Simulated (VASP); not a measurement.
## Core-hole spectrum of CdS (Hawleyite)

Wanted: the near-edge structure of CdS (Hawleyite). The cell has space group F-43m. The start is a cell from a database of measured crystal structures.

Main program and level: VASP 6.6.1; PBE; plane waves and PAW (S, Cd, S), in the first sound run; inputs show where later runs differ.

### 1. Starting point

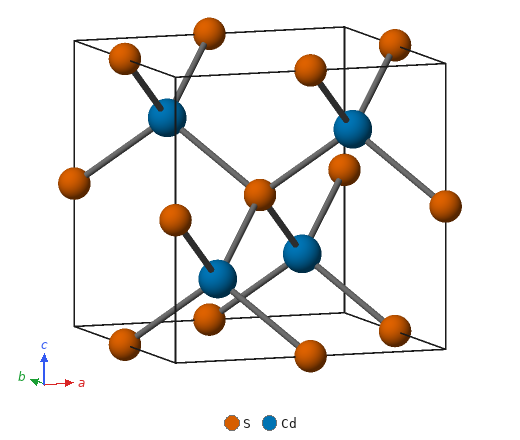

The starting structure, seen slightly off an axis (sulfur orange, cadmium blue). Some periodic images of atoms are drawn too.

### 2. Supercell without a hole

The cell without a hole gives, with ICORELEVEL = 1, the Kohn-Sham core levels of the initial state. It is a supercell, which puts a hole 5.8 Å from its nearest image.

File INCAR:

```
SYSTEM = CdS
PREC = Accurate
ENCUT = 400
EDIFF = 1E-05
NELM = 100
ISMEAR = 0
SIGMA = 0.05
LREAL = .FALSE.
ALGO = Normal
GGA = PE
NBANDS = 44
LWAVE = .FALSE.
LCHARG = .FALSE.
KPAR = 8
ICORELEVEL = 1
```

File POSCAR:

```
CdS
1.0
    0.0000000000     -5.8330000000      0.0000000000
   -5.8330000000      0.0000000000      0.0000000000
    0.0000000000      0.0000000000     -5.8330000000
S Cd S
1 4 3
Direct
    0.7500000000      0.2500000000      0.7500000000
    0.5000000000      0.0000000000      0.5000000000
    0.0000000000      0.5000000000      0.5000000000
    0.5000000000      0.5000000000      0.0000000000
    0.0000000000      0.0000000000      0.0000000000
    0.2500000000      0.7500000000      0.7500000000
    0.7500000000      0.7500000000      0.2500000000
    0.2500000000      0.2500000000      0.2500000000
```

File KPOINTS:

```
Automatic mesh
0
Gamma
4 4 4
0 0 0
```

Potentials, in the order of the species: S, Cd and S (PBE family, release 64).

On the command line:

```
mpirun -np 8 vasp_std
```

What it wrote:

```text
[banner, memory and clock lines left out]
running    8 mpi-ranks, on    1 nodes
 distrk:  each k-point on    1 cores,    8 groups
 distr:  one band on    1 cores,    1 groups

 POSCAR found type information on POSCAR S CdS
 POSCAR found :  3 types and       8 ions
|                                                                             |
|           W    W    AA    RRRRR   N    N  II  N    N   GGGG   !!!           |
|           W    W   A  A   R    R  NN   N  II  NN   N  G    G  !!!           |
|           W    W  A    A  R    R  N N  N  II  N N  N  G       !!!           |
|           W WW W  AAAAAA  RRRRR   N  N N  II  N  N N  G  GGG   !            |
|           WW  WW  A    A  R   R   N   NN  II  N   NN  G    G                |
|           W    W  A    A  R    R  N    N  II  N    N   GGGG   !!!           |
|                                                                             |
|     For optimal performance we recommend to set                             |
|       NCORE = 2 up to number-of-cores-per-socket                            |
|     NCORE specifies how many cores store one orbital (NPAR=cpu/NCORE).      |
|     This setting can greatly improve the performance of VASP for DFT.       |
|     The default, NCORE=1 might be grossly inefficient on modern             |
|     multi-core architectures or massively parallel machines. Do your        |
|     Unfortunately you need to use the default for GW and RPA                |
|     calculations (for HF NCORE is supported but not extensively tested      |
|     yet).                                                                   |
|                                                                             |

 LDA part: xc-table for (Slater+PW92), standard interpolation
 POSCAR, INCAR and KPOINTS ok, starting setup
 FFT: planning ... GRIDC
 FFT: planning ... GRID_SOFT
 FFT: planning ... GRID
 WAVECAR not read
 entering main loop
       N       E                     dE             d eps       ncg     rms          rms(c)
DAV:   1     0.449751141029E+03    0.44975E+03   -0.30589E+04   880   0.122E+03
DAV:   2     0.108713687670E+01   -0.44866E+03   -0.43803E+03   980   0.338E+02
DAV:   3    -0.263014650311E+02   -0.27389E+02   -0.27272E+02  1048   0.827E+01
DAV:   4    -0.266480830462E+02   -0.34662E+00   -0.34616E+00   988   0.910E+00
DAV:   5    -0.266544619321E+02   -0.63789E-02   -0.63783E-02  1012   0.119E+00    0.163E+01
DAV:   6    -0.245135970044E+02    0.21409E+01   -0.49403E+00  1056   0.167E+01    0.128E+01
DAV:   7    -0.244826311037E+02    0.30966E-01   -0.17902E+00   940   0.549E+00    0.593E+00
DAV:   8    -0.244752236179E+02    0.74075E-02   -0.27636E-01   980   0.398E+00    0.823E-01
DAV:   9    -0.244694257263E+02    0.57979E-02   -0.56141E-02  1044   0.221E+00    0.279E-01
DAV:  10    -0.244697366674E+02   -0.31094E-03   -0.40472E-03   992   0.489E-01    0.212E-01
DAV:  11    -0.244698067268E+02   -0.70059E-04   -0.27538E-04   960   0.828E-02    0.216E-01
DAV:  12    -0.244698521255E+02   -0.45399E-04   -0.87993E-05   784   0.371E-02    0.135E-01
DAV:  13    -0.244700163821E+02   -0.16426E-03   -0.26424E-04   888   0.752E-02    0.113E-01
DAV:  14    -0.244700027062E+02    0.13676E-04   -0.13725E-05   604   0.332E-02    0.827E-02
DAV:  15    -0.244699901477E+02    0.12558E-04   -0.65520E-05   744   0.254E-02    0.225E-02
DAV:  16    -0.244699903114E+02   -0.16376E-06   -0.22230E-06   440   0.849E-03
   1 F= -.24469990E+02 E0= -.24469990E+02  d E =-.191435E-12
```

It took 8.2 s on 8 MPI ranks of Intel Xeon 6975P-C (Granite Rapids), shared host; peak memory 2.3 GiB.

Lines that name or quote the potential files are left out of all logs, and their timing lines are given in words.

Parts of OUTCAR (step 2):

```text
ion  position               nearest neighbor table
   1  0.750  0.250  0.750-   2 2.53   3 2.53   4 2.53   5 2.53
   2  0.500  0.000  0.500-   1 2.53   6 2.53   7 2.53   8 2.53
   3  0.000  0.500  0.500-   1 2.53   6 2.53   7 2.53   8 2.53
   4  0.500  0.500  0.000-   1 2.53   6 2.53   7 2.53   8 2.53
   5  0.000  0.000  0.000-   1 2.53   6 2.53   7 2.53   8 2.53
   6  0.250  0.750  0.750-   2 2.53   3 2.53   4 2.53   5 2.53
   7  0.750  0.750  0.250-   2 2.53   3 2.53   4 2.53   5 2.53
   8  0.250  0.250  0.250-   2 2.53   3 2.53   4 2.53   5 2.53

  LATTYP: Found a simple cubic cell.
 ALAT       =     5.8330000000

 Subroutine GETGRP returns: Found 24 space group operations
 (whereof  6 operations were pure point group operations)

The static configuration has the point symmetry C_3v.
 The point group associated with its full space group is T_d .

 Found     10 irreducible k-points:

   k-points           NKPTS =     10   k-points in BZ     NKDIM =     10   number of bands    NBANDS=     44

   dimension x,y,z NGX =    40 NGY =   40 NGZ =   40
   dimension x,y,z NGXF=    80 NGYF=   80 NGZF=   80

   ENCUT  =  400.0 eV  29.40 Ry    5.42 a.u.   9.51  9.51  9.51*2*pi/ulx,y,z

   NELECT =      72.0000    total number of electrons

 k-points in reciprocal lattice and weights: Automatic mesh
   0.00000000  0.00000000  0.00000000       0.016
   0.25000000  0.00000000  0.00000000       0.094
   0.50000000  0.00000000  0.00000000       0.047
   0.25000000  0.25000000  0.00000000       0.188
   0.50000000  0.25000000  0.00000000       0.188
   0.50000000  0.50000000  0.00000000       0.047
   0.25000000  0.25000000  0.25000000       0.125
   0.50000000  0.25000000  0.25000000       0.188
   0.50000000  0.50000000  0.25000000       0.094
   0.50000000  0.50000000  0.50000000       0.016

 the core state eigenenergies are
   1-  1s  -2397.0765  2s   -203.1659  2p   -147.9363
   2-  1s -26513.6617  2s  -3930.8378  2p  -3526.0902  3s   -727.7517  3p   -595.0406
       3d   -387.4871  4s   -100.0099  4p    -61.0789
   3-  1s -26513.6617  2s  -3930.8378  2p  -3526.0902  3s   -727.7517  3p   -595.0406
       3d   -387.4871  4s   -100.0099  4p    -61.0789
   4-  1s -26513.6617  2s  -3930.8378  2p  -3526.0902  3s   -727.7517  3p   -595.0406
       3d   -387.4871  4s   -100.0099  4p    -61.0789
   5-  1s -26513.6617  2s  -3930.8378  2p  -3526.0902  3s   -727.7517  3p   -595.0406
       3d   -387.4871  4s   -100.0099  4p    -61.0789
   6-  1s  -2397.0763  2s   -203.1657  2p   -147.9361
   7-  1s  -2397.0763  2s   -203.1657  2p   -147.9361
   8-  1s  -2397.0763  2s   -203.1657  2p   -147.9361

 E-fermi :   1.5537

 k-point     1 :       0.0000    0.0000    0.0000
  band No.  band energies     occupation
    ...
     32      -0.5644      2.00000
     33      -0.5644      2.00000
     34       1.3157      2.00000
     35       1.3157      2.00000
     36       1.3157      2.00000
     37       2.4630      0.00000
     38       4.8671      0.00000
     39       4.8671      0.00000
     40       4.8671      0.00000
     41       5.6662      0.00000
    ...

 k-point     2 :       0.2500    0.0000    0.0000
  band No.  band energies     occupation
    ...
     32      -0.3228      2.00000
     33      -0.3228      2.00000
     34       0.2917      2.00000
     35       0.9893      2.00000
     36       0.9893      2.00000
     37       3.6000      0.00000
     38       5.0769      0.00000
     39       5.5769      0.00000
     40       5.5769      0.00000
     41       5.7311      0.00000
    ...

 k-point     3 :       0.5000    0.0000    0.0000
  band No.  band energies     occupation
    ...
     32      -0.8767      2.00000
     33       0.2938      2.00000
     34       0.2938      2.00000
     35       0.2938      2.00000
     36       0.2938      2.00000
     37       4.9185      0.00000
     38       4.9185      0.00000
     39       6.1381      0.00000
     40       6.1381      0.00000
     41       6.7487      0.00000
    ...

  Total        3.4881345      3.4881345      3.4881345     -0.0000000      0.0000000     -0.0000000
  in kB       28.1596902     28.1596902     28.1596902     -0.0000000      0.0000000     -0.0000000
  external PRESSURE =      28.1596902 kB  Pullay stress =       0.0000000 kB

  energy-cutoff  :      400.00
  volume of cell :      198.46
      direct lattice vectors                 reciprocal lattice vectors
     0.000000000 -5.833000000  0.000000000     0.000000000 -0.171438368  0.000000000
    -5.833000000  0.000000000  0.000000000    -0.171438368  0.000000000  0.000000000
     0.000000000  0.000000000 -5.833000000     0.000000000  0.000000000 -0.171438368

 POSITION                                       TOTAL-FORCE (eV/Angst)
 -----------------------------------------------------------------------------------
     -1.45825     -4.37475     -4.37475        -0.000000      0.000000     -0.000000
      0.00000     -2.91650     -2.91650         0.000001      0.000001      0.000001
     -2.91650      0.00000     -2.91650        -0.000001     -0.000001      0.000001
     -2.91650     -2.91650      0.00000        -0.000001      0.000001     -0.000001
      0.00000      0.00000      0.00000         0.000001     -0.000001     -0.000001
     -4.37475     -1.45825     -4.37475        -0.000000      0.000000     -0.000000
     -4.37475     -4.37475     -1.45825        -0.000000      0.000000     -0.000000
     -1.45825     -1.45825     -1.45825        -0.000000      0.000000     -0.000000
 -----------------------------------------------------------------------------------
    total drift:                                0.000000      0.000000      0.000000

  FREE ENERGIE OF THE ION-ELECTRON SYSTEM (eV)
  ---------------------------------------------------
  free  energy   TOTEN  =       -24.4699903114 eV

  energy  without entropy=      -24.4699903114  energy(sigma->0) =      -24.46999031

[... 3 further parts left out ...]
```

These are scalar-relativistic Kohn-Sham levels of the ground state, with no core hole, so they are not binding energies.

Numbers from this step:

```
free energy (TOTEN) : -24.47 eV
Fermi energy        : 1.554 eV
pressure            : 2.816 GPa
```

The two shallowest core shells, for the first atom of each element alone. Core levels, by row:

```csv
atom,shell,level below the valence-band top (eV)
S1,2s,204.5
S1,2p,149.3
Cd2,4s,101.3
Cd2,4p,62.39
```

### 3. K edge, Wyckoff site S c, full hole

This step: supercell core-hole method, PBE, full hole; plane waves and PAW (S, Cd, S) (VASP 6.6.1).

One core electron is taken from the first atom, which POSCAR lists as a species of its own, and NELECT stays that of the neutral valence shell, so the cell is charged against a background. NBANDS covers the range above the edge. The first density still holds the charge taken from the core, which is what the BRMIX lines of the log report.

File INCAR:

```
SYSTEM = CdS
PREC = Accurate
ENCUT = 400
EDIFF = 1E-06
NELM = 100
ISMEAR = 0
SIGMA = 0.05
LREAL = .FALSE.
ALGO = Normal
GGA = PE
NBANDS = 152
LWAVE = .FALSE.
LCHARG = .FALSE.
KPAR = 8
ICORELEVEL = 2
CLNT = 1
CLN = 1
CLL = 0
CLZ = 1
CH_LSPEC = .TRUE.
CH_NEDOS = 1500
CH_SIGMA = 1
NELECT = 72
```

POSCAR is that of step 2.

KPOINTS is that of step 2.

On the command line:

```
mpirun -np 8 vasp_std
```

What it wrote:

```text
[banner, memory and clock lines left out]
running    8 mpi-ranks, on    1 nodes
 distrk:  each k-point on    1 cores,    8 groups
 distr:  one band on    1 cores,    1 groups

 POSCAR found type information on POSCAR S CdS
 POSCAR found :  3 types and       8 ions
 [... a notice as in an earlier step ...]

 LDA part: xc-table for (Slater+PW92), standard interpolation
 POSCAR, INCAR and KPOINTS ok, starting setup
 FFT: planning ... GRIDC
 FFT: planning ... GRID_SOFT
 FFT: planning ... GRID
 WAVECAR not read
 entering main loop
       N       E                     dE             d eps       ncg     rms          rms(c)
DAV:   1     0.630413511787E+03    0.63041E+03   -0.22445E+04  3072   0.356E+02
DAV:   2     0.330917174866E+02   -0.59732E+03   -0.50897E+03  3512   0.138E+02
DAV:   3    -0.121968750746E+02   -0.45289E+02   -0.44310E+02  3552   0.427E+01
DAV:   4    -0.126037351124E+02   -0.40686E+00   -0.40657E+00  3496   0.419E+00
DAV:   5    -0.126059082018E+02   -0.21731E-02   -0.21730E-02  3528   0.257E-01BRMIX: very serious problems
 the old and the new charge density differ
 old charge density:    73.00000 new   71.99999
BRMIX: very serious problems
 the old and the new charge density differ
 old charge density:    73.00000 new   71.99999
BRMIX: very serious problems
 the old and the new charge density differ
 old charge density:    73.00000 new   71.99999
BRMIX: very serious problems
 the old and the new charge density differ
 old charge density:    73.00000 new   71.99999
BRMIX: very serious problems
 the old and the new charge density differ
 old charge density:    73.00000 new   71.99999
BRMIX: very serious problems
 the old and the new charge density differ
 old charge density:    73.00000 new   71.99999
BRMIX: very serious problems
 the old and the new charge density differ
 old charge density:    73.00000 new   71.99999
BRMIX: very serious problems
 the old and the new charge density differ
 old charge density:    73.00000 new   71.99999
    0.284E+02
DAV:   6    -0.267716416675E+01    0.99287E+01   -0.24271E+00  4008   0.718E+00    0.546E+01
DAV:   7    -0.182567064861E+01    0.85149E+00   -0.20378E+00  3472   0.291E+00    0.261E+01
DAV:   8    -0.189246673779E+01   -0.66796E-01   -0.63017E-01  3408   0.154E+00    0.108E+01
DAV:   9    -0.189078783213E+01    0.16789E-02   -0.54877E-03  3472   0.170E-01    0.261E+00
DAV:  10    -0.188497547912E+01    0.58124E-02   -0.29726E-03  3808   0.247E-01    0.125E+00
DAV:  11    -0.188533191412E+01   -0.35643E-03   -0.31835E-03  3416   0.858E-02    0.172E+00
DAV:  12    -0.188544728835E+01   -0.11537E-03   -0.26874E-04  3360   0.469E-02    0.426E-01
DAV:  13    -0.188550445138E+01   -0.57163E-04   -0.74211E-05  3480   0.169E-02    0.442E-01
DAV:  14    -0.188550785959E+01   -0.34082E-05   -0.73851E-06  3584   0.739E-03    0.157E-01
DAV:  15    -0.188550877150E+01   -0.91191E-06   -0.29465E-06  3272   0.286E-03
   1 F= -.18855088E+01 E0= -.18855088E+01  d E =-.115840E-21
 Starting Core_Hole_Spec
 Ending Core_Hole_Spec
```

Elapsed: 23 s, on 8 MPI ranks; peak memory 2.7 GiB.

Parts of OUTCAR (step 3):

```text
NELECT = 72

 ion  position               nearest neighbor table
   1  0.750  0.250  0.750-   2 2.53   3 2.53   4 2.53   5 2.53
   2  0.500  0.000  0.500-   1 2.53   6 2.53   7 2.53   8 2.53
   3  0.000  0.500  0.500-   1 2.53   6 2.53   7 2.53   8 2.53
   4  0.500  0.500  0.000-   1 2.53   6 2.53   7 2.53   8 2.53
   5  0.000  0.000  0.000-   1 2.53   6 2.53   7 2.53   8 2.53
   6  0.250  0.750  0.750-   2 2.53   3 2.53   4 2.53   5 2.53
   7  0.750  0.750  0.250-   2 2.53   3 2.53   4 2.53   5 2.53
   8  0.250  0.250  0.250-   2 2.53   3 2.53   4 2.53   5 2.53

 Found     10 irreducible k-points:

   k-points           NKPTS =     10   k-points in BZ     NKDIM =     10   number of bands    NBANDS=    152

 the core state eigenenergies are
   1-  1s  -2596.2885  2s   -242.8377  2p   -193.4312
   2-  1s -26513.7924  2s  -3930.9421  2p  -3526.1975  3s   -727.8332  3p   -595.1223
       3d   -387.5700  4s   -100.0484  4p    -61.1117
   3-  1s -26513.7924  2s  -3930.9421  2p  -3526.1975  3s   -727.8332  3p   -595.1223
       3d   -387.5700  4s   -100.0484  4p    -61.1117
   4-  1s -26513.7924  2s  -3930.9421  2p  -3526.1975  3s   -727.8332  3p   -595.1223
       3d   -387.5700  4s   -100.0484  4p    -61.1117
   5-  1s -26513.7924  2s  -3930.9421  2p  -3526.1975  3s   -727.8332  3p   -595.1223
       3d   -387.5700  4s   -100.0484  4p    -61.1117
   6-  1s  -2397.2330  2s   -203.2290  2p   -148.0078
   7-  1s  -2397.2330  2s   -203.2290  2p   -148.0078
   8-  1s  -2397.2330  2s   -203.2290  2p   -148.0078

 E-fermi :   1.3029

 k-point     1 :       0.0000    0.0000    0.0000
  band No.  band energies     occupation
    ...
     32      -0.4779      2.00000
     33      -0.4779      2.00000
     34       0.9717      2.00000
     35       0.9717      2.00000
     36       0.9717      2.00000
     37       2.1366      0.00000
     38       4.9585      0.00000
     39       4.9770      0.00000
     40       4.9770      0.00000
     41       5.5848      0.00000
    ...

 k-point     2 :       0.2500    0.0000    0.0000
  band No.  band energies     occupation
    ...
     32      -0.4241      2.00000
     33      -0.4241      2.00000
     34       0.1055      2.00000
     35       0.7272      2.00000
     36       0.7272      2.00000
     37       3.1233      0.00000
     38       5.0558      0.00000
     39       5.5397      0.00000
     40       5.6858      0.00000
     41       5.7241      0.00000
    ...

  Total       -3.0213404     -3.0213404     -3.0213404     -0.0000000      0.0000000      0.0000000
  in kB      -24.3912645    -24.3912645    -24.3912645     -0.0000000      0.0000000      0.0000000
  external PRESSURE =     -24.3912645 kB  Pullay stress =       0.0000000 kB

 POSITION                                       TOTAL-FORCE (eV/Angst)
 -----------------------------------------------------------------------------------
     -1.45825     -4.37475     -4.37475        -0.000000      0.000000      0.000000
      0.00000     -2.91650     -2.91650         0.616892      0.616892      0.616892
     -2.91650      0.00000     -2.91650        -0.616892     -0.616892      0.616892
     -2.91650     -2.91650      0.00000        -0.616892      0.616892     -0.616892
      0.00000      0.00000      0.00000         0.616892     -0.616892     -0.616892
     -4.37475     -1.45825     -4.37475        -0.000000      0.000000      0.000000
     -4.37475     -4.37475     -1.45825        -0.000000      0.000000      0.000000
     -1.45825     -1.45825     -1.45825        -0.000000     -0.000000      0.000000
 -----------------------------------------------------------------------------------
    total drift:                                0.000000     -0.000000      0.000000

  FREE ENERGIE OF THE ION-ELECTRON SYSTEM (eV)
  ---------------------------------------------------
  free  energy   TOTEN  =        -1.8855087715 eV

  energy  without entropy=       -1.8855087715  energy(sigma->0) =       -1.88550877

[... 7 parts as in an earlier step ...]

[... 4 further parts left out ...]
```

Numbers from this step:

- free energy (TOTEN): -1.886 eV
- Fermi energy: 1.303 eV

Smoothed further by a Gaussian, to a width of roughly 2 to 2.4 eV in all; heights scale with one over the cell volume; the energy axis is the program's own, and the fall at its high end is where NBANDS ends. The imaginary dielectric function times 10^5, xx by photon energy; read off at these points:

```csv
photon energy (eV),"imaginary dielectric function times 10^5, xx"
2402.0,2.0e-6
2404.0,0.00167
2406.0,0.0411
2408.0,0.0647
2410.0,0.447
2412.0,0.787
2414.0,0.645
2416.0,0.526
2418.0,0.239
2420.0,0.249
2422.0,0.607
2422.7,0.653
2424.0,0.510
2426.0,0.285
2428.0,0.320
2430.0,0.343
2432.0,0.460
2433.1,0.559
2434.0,0.530
2436.0,0.466
2438.0,0.405
2439.4,0.468
2440.0,0.449
2442.0,0.341
2444.0,0.114
2446.0,0.00627
```

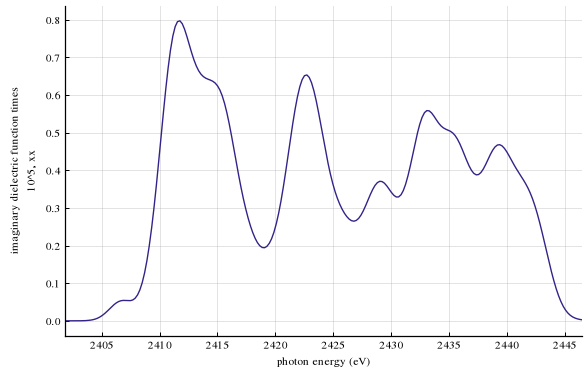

Imaginary dielectric function times 10^5, xx against photon energy.

The smoothed xx curve reaches a tenth of its top at about 2408 eV.

(Part 1 of 2 ends here.)

[Lines on the potential files, build, host, timing and source positions are cut from VASP's logs without a mark.]

[Logs are printed without paths, hosts, clocks, repeated set-up lines and the standing remarks that a program may print on its own settings, such as how far it seeks lower states.]

[Hosts, paths, dates, database ids (printed as entryN), source tags and the programs' standing remarks are cut or masked in the printed files.]
